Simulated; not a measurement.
# ZnCd2O3: one candidate of a structure search, part 2 of 3

Where does this trial cell of ZnCd2O3 go when cell and atoms are let free?

DFT PBE, scalar-relativistic, plane waves, PAW. The steps go on from the part before.

### 4 A loose first relaxation

Contents of input.yaml:

```yaml
crystal:
  lattice:
    - [-1.74287387, 1.74287387, 7.39438759]
    - [1.74287387, -1.74287387, 7.39438759]
    - [1.74287387, 1.74287387, -7.39438759]
  atoms:
    - { symbol: Zn, position: [0.5, 0.5, 0.0] }
    - { symbol: Cd, position: [0.83333333, 0.83333333, 0.0] }
    - { symbol: Cd, position: [0.16666667, 0.16666667, 0.0] }
    - { symbol: O, position: [0.66666667, 0.66666667, 0.0] }
    - { symbol: O, position: [0.0, 0.0, 0.0] }
    - { symbol: O, position: [0.33333333, 0.33333333, 0.0] }
basis:
  ecutwfc: 420
kpoints:
  mp_grid: { grid: [8, 8, 8] }
hamiltonian:
  xc: pbe
scf:
  occupations: { method: gaussian, width: 0.1 }
  lower_state_search: "off"
output:
  forces: true
  stress: true
  eigenvalues: true
relax:
  adjacent_minimum: "off"
  f_tol: 0.04
  max_steps: 70
  cell: { stress_tol: 0.4 }
```

Run with:

```sh
$ dft run input.yaml --threads 1 --pin off --max-ram 2560MiB --backend cpu --events-out ev --progress --plain --runs-dir out
```

Standard output:

```text
Warning: RAYON_NUM_THREADS=1 ignored (pool sized by the plan → 1); use --threads N
basis.fft_grid_basis auto: the FFT boxes are laid along the combinations [[1, 0, 1], [0, 1, 1], [0, 0, 1]] of the cell's own vectors, 3.486, 3.486 and 7.794 Å long. The dense box has 24×24×54 points. Along the cell's own vectors, as sized, it would have 54×54×54, 5.06 times as many. Of the 16 symmetry operations that the crystal satisfies within crystal.symmetry.tolerance (time reversal apart; of a slab, those that keep its plane) the dense box along the cell's own vectors carries 16, and the one as laid loses 12 of those. basis.fft_grid_basis: typed keeps the cell's own vectors: state it where this run's energies or levels are differenced outside the engine with another run's, or held beside a run that keeps those vectors.
Engine: dft, x86_64-unknown-linux-gnu
Pseudopotentials: kind: paw
Pseudopotential: Zn, paw, valence charge 12, recommended cutoff 420 eV (normal), Zn.paw
Pseudopotential: Cd, paw, valence charge 20, recommended cutoff 420 eV (normal), Cd.paw
Pseudopotential: O, paw, valence charge 6, recommended cutoff 420 eV (normal), O.paw
Functional definition: PBE
  parameter kappa = 0.804
  parameter beta = 0.06672455060314922
  exchange = pbe_x(kappa = kappa, mu = beta*pi^2/3)
  correlation = pbe_c(beta = beta)
Crystal: 6 atoms, lattice volume = 89.845 Å³
Basis set: ecut = 420 eV, 1713 PW (Γ), FFT grids on a1+a3, a2+a3, a3, exchange–correlation on 48×48×108 points (8 copies of the dense FFT grid, shifted against one another)
Bands: 42, of which v1, the nominal top of the filled ones, is band 35 counted from 1 (34 counted from 0)
Symmetry: 16 space group operations
Space group: I4/mmm (ITA 139), of the structure as read, at distance tolerance 4.5e-5 Å
k-points: 59 of 512
Non-local potential: Zn, projectors of the file, l = 0: 2, l = 1: 2, l = 2: 3, l = 3: 1
Non-local potential: Cd, projectors of the file, l = 0: 3, l = 1: 2, l = 2: 2, l = 3: 1
Non-local potential: O, projectors of the file, l = 0: 2, l = 1: 2, l = 2: 1
PAW form: soft (Blöchl's): semilocal exchange-correlation on the pseudo side does not see the compensation charge
PAW one-centre angular grid: Zn, 590 points (default); XC on 64 Gauss nodes
PAW one-centre angular grid: Cd, 590 points (default); XC on 64 Gauss nodes
PAW one-centre angular grid: O, 110 points (default); XC on 64 Gauss nodes
Initial density: superposition of atomic densities (neutral atoms: chi_scale 0, normalization atom), corrected by the library's trained network
Initial wavefunctions: pseudopotential atomic-orbital guess
Functional: x = pbe(κ = 0.804, μ = 0.2195149727645171), c = pbe(β = 0.06672455060314922)
SCF iter   1: F=—  HF=-21528.111615 eV  |F-HF|=—  |Δ(HF+E_count)|=         —  Δρ=1.81e-3  dr2=3.63e-3  ethr=1.77e-3  ⟨swp⟩=5.7  Hψ=8632  notcnv=0  defer=1
preconditioner: auto → Resta (q_TF=auto, 2.617 Å⁻¹)  ε∞=6.8  [insulator: Δε(μ)=0.426 eV  Ē_g=11.905 eV  σ=0.100 eV  W_gap=0.89  n_scr=26 (ndim 8)  ℏωp=28.8 eV  f_vac=0.008  D(μ)=0.33/eV (n_scr^D=0)  ε∞_Penn≈6.8]
SCF iter   2: F=—  HF=-21528.112482 eV  |F-HF|=—  |Δ(HF+E_count)|=   8.67e-4  Δρ=7.91e-4  dr2=1.15e-3  ethr=5.18e-6  ⟨swp⟩=2.5  Hψ=4297  notcnv=0  defer=2
SCF iter   3: F=—  HF=-21528.112484 eV  |F-HF|=—  |Δ(HF+E_count)|=   2.32e-6  Δρ=3.78e-4  dr2=1.46e-4  ethr=1.65e-6  ⟨swp⟩=2.0  Hψ=3193  notcnv=0  defer=2
SCF iter   4: F=—  HF=-21528.112432 eV  |F-HF|=—  |Δ(HF+E_count)|=   5.17e-5  Δρ=1.46e-4  dr2=4.11e-5  ethr=2.09e-7  ⟨swp⟩=2.0  Hψ=2872  notcnv=0  defer=2
SCF iter   5: F=—  HF=-21528.112274 eV  |F-HF|=—  |Δ(HF+E_count)|=   1.58e-4  Δρ=5.54e-5  dr2=4.49e-6  ethr=5.86e-8  ⟨swp⟩=2.0  Hψ=3580  notcnv=0  defer=2
SCF iter   6: F=—  HF=-21528.112274 eV  |F-HF|=—  |Δ(HF+E_count)|=   9.91e-7  Δρ=2.13e-5  dr2=5.05e-7  ethr=6.41e-9  ⟨swp⟩=2.9  Hψ=4047  notcnv=0  defer=2
SCF iter   7: F=-21528.112274 eV  HF=-21528.112274 eV  |F-HF|=2.23e-8  |Δ(HF+E_count)|=   3.60e-8  Δρ=7.93e-6  dr2=4.93e-8  ethr=1.43e-10  ⟨swp⟩=7.3  Hψ=9414  notcnv=0
SCF 1 converged in 7 iterations: F = -21528.112274 eV  dr2 = 4.93e-8
relax step   1: F+E_penalty+E_count = -21528.11227352 eV  Δ(F+E_penalty+E_count) = +0.000e0 eV  max|allowed force component| = 4.938e-1 eV/Å  Δτ_max = 0.0000 Å  P = -15.535 GPa  Ω = 89.845 Å³  (7 SCF iters, dr2 threshold 1.00e-7 eV, accepted)
Crystal: 6 atoms, lattice volume = 77.390 Å³
Basis set: ecut = 420 eV, 1531 PW (Γ), FFT grids on a1+a3, a2+a3, a3, exchange–correlation on 48×48×108 points (8 copies of the dense FFT grid, shifted against one another)
Initial density: handed on by an earlier stage of this run
Initial wavefunctions: those handed on with the density
iter 1 solved again at ethr=1.25e-4 eV; its pass at ethr=3.10e-3 eV (dr2=8.77e-2 eV) is discarded
SCF iter   1: F=—  HF=-21529.034422 eV  |F-HF|=—  |Δ(HF+E_count)|=         —  Δρ=1.06e-2  dr2=8.46e-2  ethr=1.25e-4  ⟨swp⟩=1.1  Hψ=10850  notcnv=0
preconditioner: auto → Resta (q_TF=auto, 2.683 Å⁻¹)  ε∞=6.8  [insulator: Δε(μ)=0.685 eV  Ē_g=12.921 eV  σ=0.100 eV  W_gap=0.86  n_scr=26 (ndim 8)  ℏωp=31.0 eV  f_vac=0.000  D(μ)=0.31/eV (n_scr^D=0)  ε∞_Penn≈6.8]
SCF iter   2: F=—  HF=-21529.013144 eV  |F-HF|=—  |Δ(HF+E_count)|=   2.13e-2  Δρ=5.29e-3  dr2=2.19e-2  ethr=1.21e-4  ⟨swp⟩=2.5  Hψ=4005  notcnv=0
SCF iter   3: F=—  HF=-21529.009187 eV  |F-HF|=—  |Δ(HF+E_count)|=   3.96e-3  Δρ=2.37e-3  dr2=4.36e-3  ethr=3.12e-5  ⟨swp⟩=2.0  Hψ=3328  notcnv=0
SCF iter   4: F=—  HF=-21529.008078 eV  |F-HF|=—  |Δ(HF+E_count)|=   1.11e-3  Δρ=9.63e-4  dr2=7.50e-4  ethr=6.23e-6  ⟨swp⟩=2.0  Hψ=3656  notcnv=0
SCF iter   5: F=—  HF=-21529.008156 eV  |F-HF|=—  |Δ(HF+E_count)|=   7.82e-5  Δρ=3.27e-4  dr2=9.68e-5  ethr=1.07e-6  ⟨swp⟩=2.2  Hψ=3214  notcnv=0
SCF iter   6: F=—  HF=-21529.008216 eV  |F-HF|=—  |Δ(HF+E_count)|=   6.05e-5  Δρ=7.21e-5  dr2=4.35e-6  ethr=1.38e-7  ⟨swp⟩=2.1  Hψ=3791  notcnv=0
SCF iter   7: F=-21529.008218 eV  HF=-21529.008218 eV  |F-HF|=1.59e-7  |Δ(HF+E_count)|=   1.93e-6  Δρ=2.57e-5  dr2=5.62e-7  ethr=8.57e-10  ⟨swp⟩=6.6  Hψ=11356  notcnv=0
SCF 2 converged in 7 iterations: F = -21529.008218 eV  dr2 = 5.62e-7
relax step   2: F+E_penalty+E_count = -21529.00821813 eV  Δ(F+E_penalty+E_count) = -8.959e-1 eV  max|allowed force component| = 5.430e-1 eV/Å  Δτ_max = 0.0492 Å  P = -3.156 GPa  Ω = 77.390 Å³  energy of the carried Pulay correction = +3.843e-2 eV  (7 SCF iters, dr2 threshold 6.00e-7 eV, accepted)
Crystal: 6 atoms, lattice volume = 74.074 Å³
Basis set: ecut = 420 eV, 1491 PW (Γ), FFT grids on a1+a3, a2+a3, a3, exchange–correlation on 48×48×108 points (8 copies of the dense FFT grid, shifted against one another)
iter 1 solved again at ethr=3.04e-5 eV; its pass at ethr=3.10e-3 eV (dr2=2.13e-2 eV) is discarded
SCF iter   1: F=—  HF=-21529.095672 eV  |F-HF|=—  |Δ(HF+E_count)|=         —  Δρ=7.20e-3  dr2=2.09e-2  ethr=3.04e-5  ⟨swp⟩=1.1  Hψ=10875  notcnv=0
preconditioner: auto → Resta (q_TF=auto, 2.703 Å⁻¹)  ε∞=6.8  [insulator: Δε(μ)=0.687 eV  Ē_g=13.148 eV  σ=0.100 eV  W_gap=0.58  n_scr=20 (ndim 8)  ℏωp=31.7 eV  f_vac=0.000  D(μ)=0.28/eV (n_scr^D=0)  ε∞_Penn≈6.8]
SCF iter   2: F=—  HF=-21529.091279 eV  |F-HF|=—  |Δ(HF+E_count)|=   4.39e-3  Δρ=3.47e-3  dr2=4.68e-3  ethr=2.99e-5  ⟨swp⟩=2.8  Hψ=4021  notcnv=0
SCF iter   3: F=—  HF=-21529.090978 eV  |F-HF|=—  |Δ(HF+E_count)|=   3.01e-4  Δρ=9.92e-4  dr2=4.78e-4  ethr=6.69e-6  ⟨swp⟩=2.0  Hψ=3606  notcnv=0
SCF iter   4: F=—  HF=-21529.090848 eV  |F-HF|=—  |Δ(HF+E_count)|=   1.30e-4  Δρ=4.43e-4  dr2=8.89e-5  ethr=6.83e-7  ⟨swp⟩=2.0  Hψ=3718  notcnv=0
SCF iter   5: F=—  HF=-21529.090888 eV  |F-HF|=—  |Δ(HF+E_count)|=   3.97e-5  Δρ=1.22e-4  dr2=8.84e-6  ethr=1.27e-7  ⟨swp⟩=2.6  Hψ=4276  notcnv=0
SCF iter   6: F=-21529.090894 eV  HF=-21529.090893 eV  |F-HF|=4.39e-7  |Δ(HF+E_count)|=   5.35e-6  Δρ=3.45e-5  dr2=4.70e-7  ethr=8.57e-10  ⟨swp⟩=4.2  Hψ=10673  notcnv=0
SCF 3 converged in 6 iterations: F = -21529.090894 eV  dr2 = 4.70e-7
relax step   3: F+E_penalty+E_count = -21529.09089378 eV  Δ(F+E_penalty+E_count) = -8.268e-2 eV  max|allowed force component| = 8.291e-2 eV/Å  Δτ_max = 0.0897 Å  P = +2.441 GPa  Ω = 74.074 Å³  energy of the carried Pulay correction = +4.965e-2 eV  (6 SCF iters, dr2 threshold 6.00e-7 eV, accepted)
[... 10 lines left out ...]
relax step   4: F+E_penalty+E_count = -21529.09933468 eV  Δ(F+E_penalty+E_count) = -8.441e-3 eV  max|allowed force component| = 4.963e-2 eV/Å  Δτ_max = 0.0113 Å  P = +0.220 GPa  Ω = 75.301 Å³  energy of the carried Pulay correction = +4.545e-2 eV  (6 SCF iters, dr2 threshold 6.00e-7 eV, accepted)
[... 12 lines left out ...]
relax step   5: F+E_penalty+E_count = -21529.10017534 eV  Δ(F+E_penalty+E_count) = -8.407e-4 eV  max|allowed force component| = 9.154e-3 eV/Å  Δτ_max = 0.0071 Å  P = -0.010 GPa  Ω = 75.476 Å³  energy of the carried Pulay correction = +4.485e-2 eV  (6 SCF iters, dr2 threshold 6.00e-7 eV, accepted)
[... 12 lines left out ...]
relax step   6: F+E_penalty+E_count = -21529.10057400 eV  Δ(F+E_penalty+E_count) = -3.987e-4 eV  max|allowed force component| = 1.433e-2 eV/Å  Δτ_max = 0.0010 Å  P = -0.064 GPa  Ω = 75.526 Å³  energy of the carried Pulay correction = +4.468e-2 eV  (6 SCF iters, dr2 threshold 4.81e-7 eV, accepted)
[... 11 lines left out ...]
relax step   7: F+E_penalty+E_count = -21529.07892963 eV  Δ(F+E_penalty+E_count) = +2.164e-2 eV  max|allowed force component| = 1.764e-2 eV/Å  Δτ_max = 0.0000 Å  P = -0.509 GPa  Ω = 75.526 Å³  stress off target by 7.19e-1 GPa  SCF on the basis re-selected at this cell (its energy is not comparable with the rows above)  (6 SCF iters)
[... 12 lines left out ...]
relax step   8: F+E_penalty+E_count = -21529.08083319 eV  Δ(F+E_penalty+E_count) = -1.904e-3 eV  max|allowed force component| = 3.782e-3 eV/Å  Δτ_max = 0.0052 Å  P = +0.007 GPa  Ω = 75.221 Å³  energy of the carried Pulay correction = +1.075e-3 eV  (6 SCF iters, dr2 threshold 6.00e-7 eV, accepted)
iter 1 solved again at ethr=6.49e-8 eV; its pass at ethr=3.10e-3 eV (dr2=4.55e-5 eV) is discarded
SCF iter   1: F=—  HF=-21529.079734 eV  |F-HF|=—  |Δ(HF+E_count)|=         —  Δρ=6.30e-5  dr2=2.95e-7  ethr=6.49e-8  ⟨swp⟩=3.0  Hψ=14443  notcnv=0
preconditioner: auto → Resta (q_TF=auto, 2.696 Å⁻¹)  ε∞=6.8  [insulator: Δε(μ)=0.698 eV  Ē_g=13.017 eV  σ=0.100 eV  W_gap=0.68  n_scr=24 (ndim 8)  ℏωp=31.5 eV  f_vac=0.000  D(μ)=0.31/eV (n_scr^D=0)  ε∞_Penn≈6.8]
SCF iter   2: F=—  HF=-21529.079704 eV  |F-HF|=—  |Δ(HF+E_count)|=   3.05e-5  Δρ=3.25e-5  dr2=1.07e-7  ethr=4.21e-10  ⟨swp⟩=2.0  Hψ=4489  notcnv=0
SCF iter   3: F=—  HF=-21529.079708 eV  |F-HF|=—  |Δ(HF+E_count)|=   4.07e-6  Δρ=4.94e-6  dr2=9.23e-9  ethr=1.53e-10  ⟨swp⟩=2.0  Hψ=3986  notcnv=0
iter 4 did not close the SCF: its close was put off for the readings that it lacked (scf_convergence_deferred on its scf_iter line)
SCF iter   4: F=-21529.079708 eV  HF=-21529.079708 eV  |F-HF|=4.82e-9  |Δ(HF+E_count)|=   5.36e-8  Δρ=2.01e-6  dr2=3.81e-9  ethr=1.32e-11  ⟨swp⟩=2.0  Hψ=3720  notcnv=0
iter 5 did not close the SCF: its close was put off for the readings that it lacked (scf_convergence_deferred on its scf_iter line)
SCF iter   5: F=-21529.079708 eV  HF=-21529.079708 eV  |F-HF|=2.18e-11  |Δ(HF+E_count)|=   1.60e-9  Δρ=1.01e-6  dr2=9.85e-10  ethr=5.44e-12  ⟨swp⟩=2.0  Hψ=3277  notcnv=0
SCF iter   6: F=-21529.079708 eV  HF=-21529.079708 eV  |F-HF|=5.46e-11  |Δ(HF+E_count)|=  4.15e-10  Δρ=3.21e-7  dr2=1.50e-10  ethr=1.41e-12  ⟨swp⟩=2.1  Hψ=7516  notcnv=0
SCF 9 converged in 6 iterations: F = -21529.079708 eV  dr2 = 1.50e-10
relax step   9: F+E_penalty+E_count = -21529.07970780 eV  Δ(F+E_penalty+E_count) = +1.125e-3 eV  max|allowed force component| = 4.087e-3 eV/Å  Δτ_max = 0.0000 Å  P = -0.007 GPa  Ω = 75.221 Å³  stress off target by 1.93e-2 GPa  SCF on the basis re-selected at this cell (its energy is not comparable with the rows above)  (6 SCF iters)
basis re-selected at this cell: Δ(F+E_penalty+E_count) = +1.125e-3 eV, ΔP = -0.013 GPa vs the last step (what re-selecting the basis moved, of the pressure what is left beyond the Pulay correction that the steps carried, after the strain that the cell walked since its last selection, with what the two solves' SCF thresholds leave and, on support functions, any second-order correction that the steps lacked; it is no measure of the basis error at this ecutwfc). This SCF's stress stands 1.93e-2 GPa from its target on what of the cell is left free (relax.cell.stress_tol is 4.00e-1 GPa) and its largest allowed force component is 4.09e-3 eV/Å (relax.f_tol is 4.00e-2 eV/Å): within both
SCF converged after 6 iterations
Free energy (F): -21529.079708 eV
Harris-Foulkes:  -21529.079708 eV  (|F-HF|=5.46e-11)
Internal energy: -21529.078139 eV  (E = F + TS)
E sigma→0 (E₀):  -21529.078923 eV
Entropy (-TS):   -0.001569 eV (-0.262 meV/atom)
Fermi energy:    11.143658 eV
--- Per-component energies (eV) ---
  E_band       = -685.261385
  E_kinetic    = 1662.458228
  E_local      = -8141.600253  (includes V_loc(G=0)·N_el)
  E_nonlocal   = 836.281923
  E_hartree    = 3666.113179
  E_xc         = -709.161064
  E_vxc        = -774.180407  (∫ρ·V_xc dr)
  E_paw        = -10477.956224  (= ΣΔE_a)
  E_vpaw       = -1600.453587  (= ΣTr[D̂ρ^β])
  E_aug_tail   = 0.006732  (compensation charges beyond the density's cutoff)
  E_ewald      = -8365.220660
  E_smearing   = -0.001569  (= −TS)
  E_closure    = -0.000000  (closes the sum)
  Σ components = -21529.079708   (vs F -21529.079708, Δ=0.00e0)
--- Forces (eV/Å), atoms counted from 1 ---
  atom   1  Zn     0.00000000     0.00000000     0.00000000
  atom   2  Cd    -0.00000000     0.00000000     0.00226696
  atom   3  Cd     0.00000000    -0.00000000    -0.00226696
  atom   4  O      0.00000000     0.00000000     0.00408723
  atom   5  O      0.00000000     0.00000000     0.00000000
  atom   6  O      0.00000000     0.00000000    -0.00408723
  max |Σ_I F_I| component: 1.58e-29 eV/Å
--- Stress (GPa, compression-positive) ---
       -0.000484      -0.000000      -0.000000
       -0.000000      -0.000484       0.000000
        0.000000       0.000000      -0.019288
  P = ⅓ Tr σ = -0.0068 GPa (-0.068 kbar)
--- Band table (eV; the first three rows and the last of 59) ---
  k-point 0: bands = ["-89.3445", "-89.3438", "-50.4479", "-50.4405", "-50.4405", "-50.4400", "-50.4372", "-50.4372", "-6.3462", "-5.8945", "-5.3759", "3.9987", "4.1048", "4.2170", "4.5131", "4.5131", "4.6669", "4.7307", "4.7764", "4.7764", "4.8640", "5.6245", "6.0561", "6.2504", "6.2504", "6.3369", "7.6718", "8.1500", "9.1255", "9.1255", "9.1570", "9.1570", "9.6540", "10.0034", "10.0034", "10.7506", "15.3730", "15.5454", "19.7265", "21.1143", "22.0523", "22.8969"]
  k-point 1: bands = ["-89.3444", "-89.3438", "-50.4474", "-50.4425", "-50.4418", "-50.4391", "-50.4387", "-50.4384", "-6.2094", "-5.8122", "-5.3268", "4.0489", "4.0580", "4.2552", "4.2926", "4.3957", "4.3990", "4.4660", "4.6985", "4.7630", "4.8682", "5.7806", "6.0816", "6.1706", "6.2081", "6.2387", "7.5711", "7.8550", "8.8590", "9.0103", "9.0111", "9.4879", "9.8944", "9.9073", "10.1203", "12.5404", "15.8358", "16.1680", "19.6031", "20.3778", "21.1165", "21.1843"]
  k-point 2: bands = ["-89.3440", "-89.3437", "-50.4468", "-50.4450", "-50.4445", "-50.4418", "-50.4411", "-50.4396", "-5.9261", "-5.6800", "-5.2386", "3.9584", "3.9984", "4.0587", "4.0808", "4.2173", "4.3713", "4.4108", "4.7656", "4.8263", "4.9302", "5.7825", "6.1128", "6.1578", "6.1737", "6.1944", "7.6898", "7.9283", "8.2409", "8.5422", "8.5915", "9.2753", "9.6228", "10.4928", "10.6671", "14.5121", "16.9498", "17.5416", "18.6727", "18.9102", "19.8977", "20.4228"]
  k-point 58: bands = ["-89.3445", "-89.3438", "-50.4478", "-50.4405", "-50.4405", "-50.4400", "-50.4372", "-50.4372", "-6.1326", "-6.1225", "-5.3821", "3.9896", "4.1960", "4.2276", "4.4740", "4.4740", "4.7332", "4.7343", "4.8154", "4.8154", "4.8600", "6.0548", "6.2548", "6.2882", "6.2882", "6.3373", "6.6639", "8.5219", "8.5491", "8.7408", "8.7408", "9.5071", "9.5071", "10.0105", "10.0105", "13.2491", "13.5907", "14.9396", "20.0973", "21.8870", "23.7115", "24.2020"]
--- Relaxed structure (7 steps of the walk, 7 accepted, 2 SCFs on fresh bases) ---
  F+E_penalty+E_count = -21529.07970780 eV   max|allowed force component| = 4.087e-3 eV/Å   (the final SCF, on the basis selected at the relaxed cell)
  cell:  # Å, volume = 75.2214 Å³
    - [-1.6540836318229766, 1.6540836318229766, 6.8733227352003645]
    - [1.6540836318229766, -1.6540836318229766, 6.8733227352003645]
    - [1.6540836318229766, 1.6540836318229766, -6.8733227352003645]
  atoms:
    - { symbol: Zn, position: [0.5, 0.5, -3.947129098935579e-32] }
    - { symbol: Cd, position: [0.8357961999779435, 0.8357961999779435, 1.244386528718393e-32] }
    - { symbol: Cd, position: [0.16420380002205634, 0.16420380002205634, 1.3397917203535313e-32] }
    - { symbol: O, position: [0.6562043501931041, 0.6562043501931041, 2.9261184415852053e-33] }
    - { symbol: O, position: [4.520937884048583e-19, 4.520937884048617e-19, 3.586198433520742e-33] }
    - { symbol: O, position: [0.3437956498068959, 0.3437956498068959, 3.388986374624742e-33] }
```

It took 94 s on 1 thread of Intel Xeon Platinum 8259CL at 2.50GHz (Skylake/Cascade Lake), shared host; peak memory 0.53 GiB.

Step by step:

| step | E - E(step 1) (eV/cell) | largest force component (eV/Å) | pressure (GPa) | volume (Å³) |
| --- | --- | --- | --- | --- |
| 1 | 0.0000 | 0.4938 | -15.53 | 89.85 |
| 2 | -0.8959 | 0.5430 | -3.16 | 77.39 |
| 3 | -0.9786 | 0.0829 | 2.44 | 74.07 |
| 4 | -0.9871 | 0.0496 | 0.22 | 75.30 |
| 5 | -0.9879 | 0.0092 | -0.01 | 75.48 |
| 6 | -0.9883 | 0.0143 | -0.06 | 75.53 |
| 7 | -0.9667 | 0.0176 | -0.51 | 75.53 |
| 8 | -0.9686 | 0.0038 | 0.01 | 75.22 |
| 9 | -0.9674 | 0.0041 | -0.01 | 75.22 |

Step 1 is the start. Steps 7, 9 each repeat the geometry before them on a plane-wave basis chosen anew, so the energy can jump there without any move.

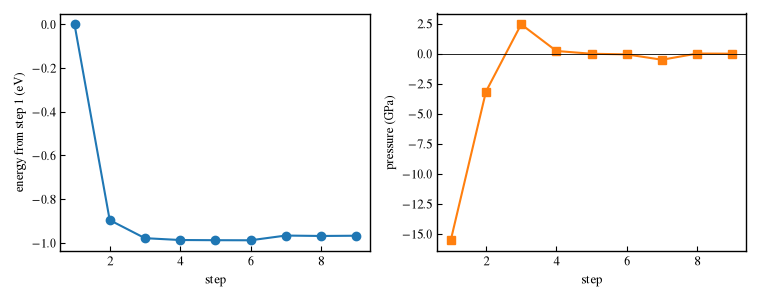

Energy and pressure along the relaxation.

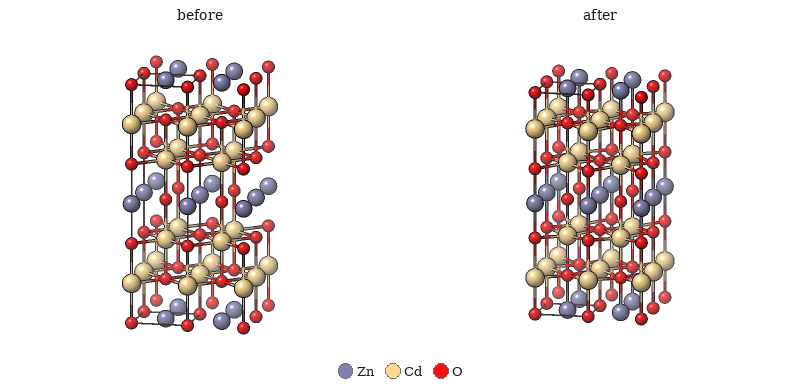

Before and after, at one scale.

Lengths and angles in the start's conventional setting:

|  | before | after | change |
| --- | --- | --- | --- |
| a (Å) | 3.486 | 3.308 | -5.1 % |
| b (Å) | 3.486 | 3.308 | -5.1 % |
| c (Å) | 14.789 | 13.747 | -7.0 % |
| volume (Å³/atom) | 14.97 | 12.54 | -16.3 % |
| shortest distance (Å) | 2.465 | 2.147 | -12.9 % |
| space group (0.01 Å) | I4/mmm | I4/mmm | same |

The run keeps the 16 symmetry operations of the start, so it could not have lowered the symmetry.

### 5 Spin check on a coarse mesh

Contents of input.yaml:

```yaml
crystal:
  lattice:
    - [-1.6540836318, 1.6540836318, 6.8733227352]
    - [1.6540836318, -1.6540836318, 6.8733227352]
    - [1.6540836318, 1.6540836318, -6.8733227352]
  atoms:
    - { symbol: Zn, position: [0.5, 0.5, 0.0] }
    - { symbol: Cd, position: [0.8357962, 0.8357962, 0.0] }
    - { symbol: Cd, position: [0.1642038, 0.1642038, 0.0] }
    - { symbol: O, position: [0.6562043502, 0.6562043502, 0.0], spin: 1.0 }
    - { symbol: O, position: [0.0, 0.0, 0.0], spin: 1.0 }
    - { symbol: O, position: [0.3437956498, 0.3437956498, 0.0], spin: 1.0 }
basis:
  ecutwfc: 420
kpoints:
  mp_grid: { grid: [8, 8, 8] }
hamiltonian:
  xc: pbe
scf:
  occupations: { method: gaussian, width: 0.1 }
  lower_state_search: "off"
output:
  forces: true
  stress: true
  eigenvalues: true
  populations: true
magnetization:
  spin_polarized: true
```

Run with:

```sh
$ dft run input.yaml --threads 1 --pin off --max-ram 2560MiB --backend cpu --events-out ev --progress --plain --runs-dir out
```

Standard output, cut to the lines that bear on the results:

```text
[...]
SCF converged after 17 iterations
Magnetization: -0.0000 μB (35.0000 up, 35.0000 down)
Absolute magnetization: 0.0000 μB (∫|ρ↑−ρ↓|, with the PAW one-centre terms)
Spin contamination: 0.0000 ħ² per cell (⟨S²⟩ above its minimum at these occupations)
[...]
        0.000000      -0.000000      -0.019321
  P = ⅓ Tr σ = -0.0068 GPa (-0.068 kbar)
--- Band table (eV; the first three rows and the last of 118) ---
[...]
--- Löwdin populations: 6 sites ---
  site symbol       q [e]    m [muB]
     0     Zn     10.6587     0.0000
     1     Cd     18.6380     0.0000
     2     Cd     18.6380     0.0000
     3      O      7.1730    -0.0000
     4      O      7.1906    -0.0000
     5      O      7.1730    -0.0000
  spilling = 0.007552 (of n_electrons = 70.000000)
```

Wall time 35 s (1 thread of Intel Xeon Platinum 8259CL at 2.50GHz (Skylake/Cascade Lake), shared host); peak memory 0.6 GiB.

Per atom:

| atom | Löwdin electrons |
| --- | --- |
| Zn1 | 10.66 |
| Cd2 | 18.64 |
| Cd3 | 18.64 |
| O4 | 7.17 |
| O5 | 7.19 |
| O6 | 7.17 |

The Löwdin counts miss 0.53 of the 70 electrons, which the atomic orbitals do not span, so they are no charges.

The same cell is solved with trial moments on O. The largest site moment that stays is 0.00 μB and the cell's total 0.00 μB. The workflow keeps spin only above 0.25 μB on a site, so the next run goes without spin.

(Part 2 of 3 ends here.)
